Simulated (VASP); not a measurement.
# Atoms in InTe

InTe in the cubic space group Fm3̄m, with a = 6.109 Å. The picture shows the structure after relaxing cell and atoms with LDA in VASP.

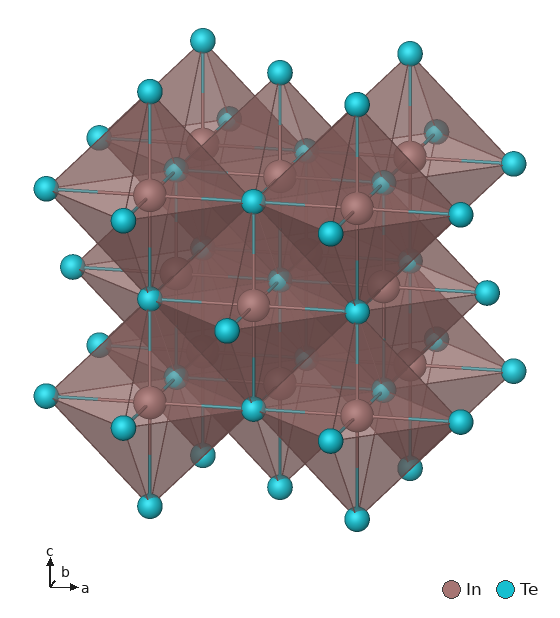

The In atoms sit inside the shaded polyhedra. The frame is the conventional cell. Atoms beyond the cell are drawn where they complete the neighbours of those inside.

Each In has six Te neighbours, 3.05 Å away, at the corners of a regular octahedron. The InTe₆ octahedra share edges and corners with one another. Each Te is bound to six In. Taken together, the bonds run through the whole crystal in three dimensions.

The conventional cell holds 4 formula units in 228.0 Å³, which makes a density of 7.06 g/cm³.

Cost of the run (VASP, cell relaxation, LDA, InTe, 2 atoms, k-mesh 8×8×8, cutoff 450 eV): 25 s of wall time on 2 MPI ranks of AMD EPYC 7R43 (Zen 3), shared host.
